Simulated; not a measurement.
# C₃H₁₀BN: single points with varied inputs, part 2 of 2

Gaussian basis; the settings change from run to run.

**9. B3LYP/STO-3G**

This run has D3(BJ) dispersion.

Input file in.yaml:

```yaml
crystal:
  periodic: [false, false, false]
  atoms:
    - {symbol: C, position_ang: [-1.711878, 0.570833, 0.623965]}
    - {symbol: C, position_ang: [-0.400192, 1.044954, 0.002105]}
    - {symbol: B, position_ang: [0.618874, -0.108766, -0.365856]}
    - {symbol: C, position_ang: [0.884803, -1.313615, 0.616801]}
    - {symbol: N, position_ang: [1.305757, -0.047389, -1.582131]}
    - {symbol: H, position_ang: [-2.363909, 1.406945, 0.889777]}
    - {symbol: H, position_ang: [-1.534453, -0.008046, 1.533898]}
    - {symbol: H, position_ang: [-2.269385, -0.071850, -0.063478]}
    - {symbol: H, position_ang: [-0.609965, 1.676950, -0.869520]}
    - {symbol: H, position_ang: [0.110749, 1.702478, 0.720499]}
    - {symbol: H, position_ang: [1.710539, -1.961955, 0.311172]}
    - {symbol: H, position_ang: [-0.010768, -1.940046, 0.697803]}
    - {symbol: H, position_ang: [1.091690, -0.960794, 1.632624]}
    - {symbol: H, position_ang: [1.991176, -0.727610, -1.863383]}
    - {symbol: H, position_ang: [1.165260, 0.687112, -2.254874]}
basis:
  gaussian: {orbitals: STO-3G}
hamiltonian: {xc: {name: B3LYP}, dispersion: d3bj}
output: {forces: true}
```

The run is started by

```bash
$ dft run in.yaml --threads 4 --pin off --events-out ev --progress --plain --max-ram 10444MiB
```

Standard output (excerpt; [...] marks lines left out):

```text
Functional definition: B3LYP
  name "B3LYP"
  cite "Stephens, Devlin, Chabalowski & Frisch, J. Phys. Chem. 98, 11623 (1994) doi:10.1021/j100096a001"
  cite "Becke, Phys. Rev. A 38, 3098 (1988) doi:10.1103/PhysRevA.38.3098"
  cite "Lee, Yang & Parr, Phys. Rev. B 37, 785 (1988) doi:10.1103/PhysRevB.37.785"
  cite "Vosko, Wilk & Nusair, Can. J. Phys. 58, 1200 (1980) doi:10.1139/p80-159"
[...]
485 factors; integrals over basis functions are off by at most 8.3e-5 eV
[...]
mean field -5375.94611803 eV, -197.5623758903 hartree, gradient 2.1e-5 eV, S^2 0.000000; 0 other end points of the search recorded, 0 dependent functions left out
[...]
reference -5375.94633444 eV, -197.5623838435 hartree; 20, 20 occupied and 15, 15 virtual orbitals, 485 factors
Total energy: -5376.41975337 eV, -197.5797816680 hartree
[...]
Atom 5 at    -2.363909     1.406945     0.889777 Å, force    -0.167567     0.312669     0.059110 eV/Å
Atom 6 at    -1.534453    -0.008046     1.533898 Å, force     0.108280    -0.149161     0.253851 eV/Å
Atom 7 at    -2.269385    -0.071850    -0.063478 Å, force    -0.130532    -0.167133    -0.223026 eV/Å
Atom 8 at    -0.609965     1.676950    -0.869520 Å, force    -0.124703     0.110500    -0.202863 eV/Å
Atom 9 at     0.110749     1.702478     0.720499 Å, force     0.037253     0.171376     0.228254 eV/Å
Atom 10 at     1.710539    -1.961955     0.311172 Å, force     0.180335    -0.109161    -0.084396 eV/Å
Atom 11 at    -0.010768    -1.940046     0.697803 Å, force    -0.182429    -0.144933    -0.021919 eV/Å
Atom 12 at     1.091690    -0.960794     1.632624 Å, force     0.082963     0.093936     0.187445 eV/Å
Atom 13 at     1.991176    -0.727610    -1.863383 Å, force     1.229452    -1.182408    -0.573962 eV/Å
Atom 14 at     1.165260     0.687112    -2.254874 Å, force    -0.184565     1.277800    -1.255616 eV/Å
Dipole moment:     0.197212     0.018959    -0.305467 e Å
```

Run time: 0.75 s. Hardware: 4 threads of Arm Neoverse V1, shared host.

Largest force 2.405 eV/Å, dipole 1.75 D.

**10. SVWN5/6-31G***

in.yaml: that of step 9 with these lines changed.

```diff
@@ -19,4 +19,4 @@
 basis:
-  gaussian: {orbitals: STO-3G}
-hamiltonian: {xc: {name: B3LYP}, dispersion: d3bj}
+  gaussian: {orbitals: "6-31G*"}
+hamiltonian: {xc: {name: SVWN5}}
 output: {forces: true}
```

The command is unchanged.

Standard output (excerpt; [...] marks lines left out):

```text
Functional definition: SVWN5
  name "SVWN5"
  cite "Dirac, Proc. Camb. Phil. Soc. 26, 376 (1930) doi:10.1017/S0305004100016108"
  cite "Slater, Phys. Rev. 81, 385 (1951) doi:10.1103/PhysRev.81.385"
  cite "Vosko, Wilk & Nusair, Can. J. Phys. 58, 1200 (1980) doi:10.1139/p80-159"
[...]
1270 factors; their error is unknown
[...]
mean field -5390.71837727 eV, -198.1052464045 hartree, gradient 4.5e-5 eV, S^2 0.000000; 0 other end points of the search recorded, 0 dependent functions left out
[...]
reference -5390.71840062 eV, -198.1052472625 hartree; 20, 20 occupied and 75, 75 virtual orbitals, 1270 factors
Total energy: -5390.71840062 eV, -198.1052472625 hartree
Atom 0 at    -1.711878     0.570833     0.623965 Å, force     0.509569     0.183214    -0.258210 eV/Å
Atom 1 at    -0.400192     1.044954     0.002105 Å, force    -0.110626    -0.563803     0.054473 eV/Å
[...]
Atom 5 at    -2.363909     1.406945     0.889777 Å, force    -0.270010     0.314403     0.114311 eV/Å
Atom 6 at    -1.534453    -0.008046     1.533898 Å, force     0.093819    -0.255989     0.355055 eV/Å
Atom 7 at    -2.269385    -0.071850    -0.063478 Å, force    -0.209055    -0.249500    -0.249624 eV/Å
Atom 8 at    -0.609965     1.676950    -0.869520 Å, force    -0.068241     0.250341    -0.342929 eV/Å
Atom 9 at     0.110749     1.702478     0.720499 Å, force     0.181055     0.233510     0.261405 eV/Å
Atom 10 at     1.710539    -1.961955     0.311172 Å, force     0.314639    -0.249184    -0.117521 eV/Å
Atom 11 at    -0.010768    -1.940046     0.697803 Å, force    -0.346317    -0.209785     0.035541 eV/Å
Atom 12 at     1.091690    -0.960794     1.632624 Å, force     0.064212     0.138006     0.368660 eV/Å
Atom 13 at     1.991176    -0.727610    -1.863383 Å, force     0.466052    -0.486060    -0.158880 eV/Å
Atom 14 at     1.165260     0.687112    -2.254874 Å, force    -0.123945     0.519843    -0.445693 eV/Å
Dipole moment:     0.176566     0.015152    -0.266713 e Å
```

Wall time 0.8 s (4 threads of Arm Neoverse V1, shared host).

Largest force 0.721 eV/Å, dipole 1.54 D.

**11. All runs side by side**

```tsv
level	charge	multiplicity	geometry	functions	energy (eV)	time
B3LYP/def2-TZVPP	0	1	shaken	295	-5423.309	41 s
wB97X/cc-pVDZ	1	2	relaxed	120	-5430.957	14 s
B2GP-PLYP/STO-3G	1	2	relaxed, point charge	35	-5357.587	1 s
RPBE/aug-cc-pVDZ	0	1	relaxed	205	-5444.271	3.2 s
wB97M-V/6-31G	1	2	shaken	65	-5419.767	77 s
revPBE/def2-mTZVP	0	1	relaxed	125	-5442.899	1.4 s
SPW92/cc-pVTZ-DK	0	1	relaxed	290	-5395.125	2 s
B3LYP/STO-3G	0	1	relaxed	35	-5376.420	0.75 s
SVWN5/6-31G*	0	1	relaxed	95	-5390.718	0.8 s
```

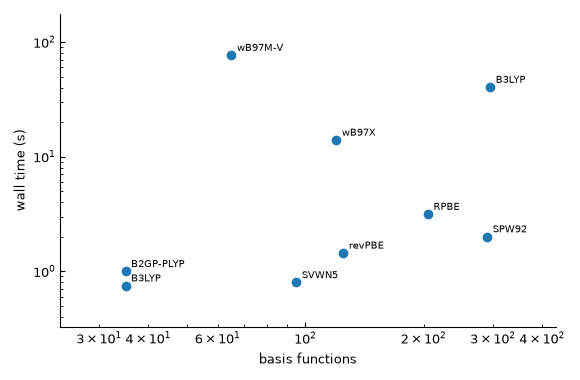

Wall time against the number of basis functions (shared host).

**12. Results**

What follows sums up all 2 parts.

| quantity | value |
| --- | --- |
| runs | 9 |
| quickest | B3LYP/STO-3G, 0.75 s |
| slowest | wB97M-V/6-31G, 77 s |
| spread of total energies, same state and geometry | 67.9 eV |
| dipole, same state and geometry | 1.32 to 1.75 D |

In words: Run time spans a factor of 103, from B3LYP/STO-3G to wB97M-V/6-31G. The jobs differ in tasks and options as well as level. Total energies at one charge and spin differ by 68 eV between levels, so only differences within one level mean anything. At the PBE0-D4/def2-TZVP geometry and in the same state, the sound runs without point charges leave forces up to 2.40 eV/Å (B3LYP/STO-3G), against 62.5 eV/Å where the atoms were moved. At that geometry and state the dipole changes by 33 % between the lowest and highest value.
